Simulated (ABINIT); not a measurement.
# The band structure of RbBH₄

RbBH₄, cubic, space group F4̄3m (No. 216); a = 6.906 Å. These bands were computed with PBEsol in ABINIT (a plane-wave cutoff of 925 eV). Dots are the computed points. Zero is the top of the valence band.

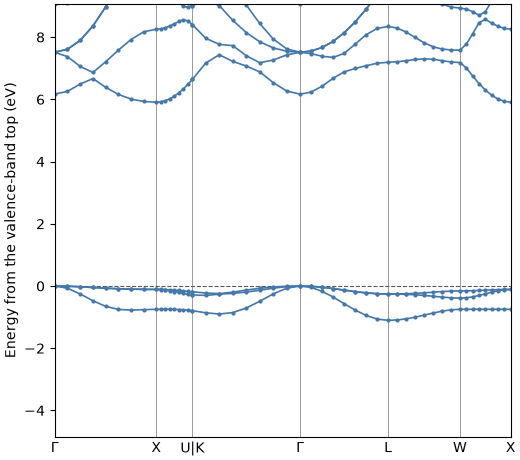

**Where on the path does the valence band peak?** At Γ.

**Where is the bottom of the conduction band?** At X.

**Is the gap on this path direct, and how large is it?** Indirect, 5.91 eV; the smallest vertical gap is 6.02 eV.

Gaps from PBEsol tend to fall short of measured ones, often by a third or more. The run says nothing on whether this crystal structure is the stable one.

Wall times in the study that this comes from, which may hold more runs than are used here (ABINIT, PBEsol, RbBH4, 6 atoms, cutoff 34 Ha), all on 1 thread of Arm Neoverse N1, shared host:

| run | k-mesh | wall time |
| --- | --- | --- |
| SCF | 6×6×6 | 78 s |
| bands | – | 1.9 min |

Each time is that of one step. Some steps read the files of earlier runs, which need not all be listed here.
